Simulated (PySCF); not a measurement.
# wB97X/cc-pVDZ run of C4H4 (1-buten-3-yne)

What is the energy change on altering one bond length of C4H4 (1-buten-3-yne) at wB97X/cc-pVDZ? The job is set up through a Python script.

The results are computed with PySCF 2.14.0.

1 further run of the same task is left out (set aside as unsound or not needed).

**What was measured.**

NIST CCCBDB quotes, for the gas: dipole moment 0.22 D.

The runs below are set against these values where they give the same quantity.

## 1. The system as given

C4H4: 8 atoms, total charge 0, spin state singlet. SMILES: `C#CC=C`. The shape is that of a PBE0-D4/def2-TZVP optimisation.

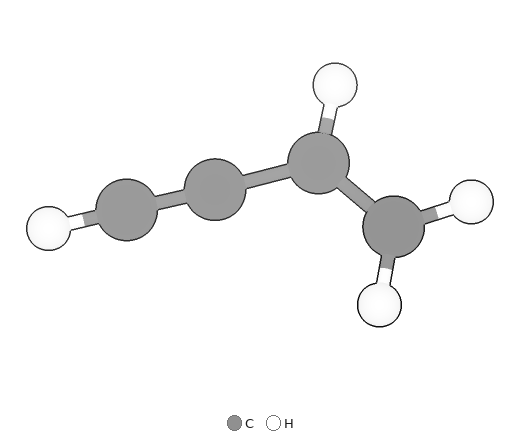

The structure, seen from a chosen angle (carbon grey, hydrogen white).

## 2. The energy at wB97X/cc-pVDZ

Input file geometry.xyz:

```xyz
8

C     -1.091410     1.580200    -0.894340
C     -0.344360     0.836000    -0.315100
C      0.557310    -0.009980     0.378930
C      0.447630    -1.336260     0.433930
H     -1.757270     2.231190    -1.409380
H      1.379720     0.485740     0.888310
H      1.169620    -1.929270     0.981270
H     -0.361240    -1.857610    -0.063610
```

Input file input.py:

```python
from pyscf import gto, dft

molecule = gto.Mole()
molecule.atom = 'geometry.xyz'
molecule.verbose = 3
molecule.spin = 0
molecule.max_memory = 1860
molecule.basis = 'cc-pvdz'
molecule.build()

ks = dft.RKS(molecule, xc='wb97x')
ks.conv_tol = 1e-10
ks.grids.level = 5
ks.kernel()
if not ks.converged:
    ks = ks.newton().run(ks.mo_coeff, ks.mo_occ)

e_tot = ks.e_tot
print('E(%s) = %.9f' % ('WB97X', e_tot))
```

Run with:

```console
$ OMP_NUM_THREADS=1 python input.py
```

Standard output:

```text
converged SCF energy = -154.691923829032
E(WB97X) = -154.691923829
```

Wall time 19 s (1 thread of Arm Neoverse V2, shared host); peak memory 0.38 GiB.

## 3. The distorted shape, same level

Input file calc.py:

```python
from pyscf import gto, dft

mol = gto.M(
    atom='''
C     -1.873696     2.801589    -1.544044
C     -0.461976     1.395255    -0.449439
C      1.241934    -0.203416     0.862087
C      1.034669    -2.709722     0.966022
H     -3.320759     4.216338    -2.663342
H      2.796063     0.733359     1.824676
H      2.399032    -3.830348     2.000345
H     -0.493874    -3.694930     0.025808
''',
    charge=0,
    verbose=4,
    basis='cc-pvdz',
    max_memory=1860,
    unit='bohr',
)

ks = dft.RKS(mol)
ks.xc = 'wb97x'
ks.grids.level = 5
ks.conv_tol = 1e-10
ks.kernel()
if not ks.converged:
    ks = ks.newton().run(ks.mo_coeff, ks.mo_occ)

e_final = ks.e_tot
print(f'total energy: {e_final:.8f} hartree')
```

Run with:

```console
$ OMP_NUM_THREADS=1 python calc.py
```

Standard output:

```text
PySCF version 2.14.0

[... 79 lines left out ...]
converged SCF energy = -154.67911122339
total energy: -154.67911122 hartree
```

It took 19 s on 1 thread of Arm Neoverse V2, shared host; peak memory 0.38 GiB.

## 4. Outcome

At wB97X/cc-pVDZ:

```
                                                         quantity          value
                                        first shape: total energy  -154.69192 Eh
                                       first shape: dipole moment         0.41 D
                                         first shape: HOMO energy       -9.32 eV
                                         first shape: LUMO energy        1.46 eV
                                       first shape: HOMO–LUMO gap       10.78 eV
                                    distorted shape: total energy  -154.67911 Eh
                                   distorted shape: dipole moment         0.24 D
                                     distorted shape: HOMO energy       -9.29 eV
                                     distorted shape: LUMO energy        1.50 eV
                                   distorted shape: HOMO–LUMO gap       10.79 eV
energy change with the C1–H5 bond stretched from 1.064 to 1.224 Å       0.349 eV
```

In words: With the C1–H5 bond stretched from 1.064 to 1.224 Å the energy rises by 0.35 eV (33.6 kJ/mol). The first shape isn't relaxed at this level, so the change isn't measured from a minimum. The measured dipole moment is 0.22 D (NIST CCCBDB); the computed value is 0.19 D (86 %) too high. Mulliken charges (distorted shape) run from -0.55 on C1 to +0.43 on C2; they depend strongly on the basis.
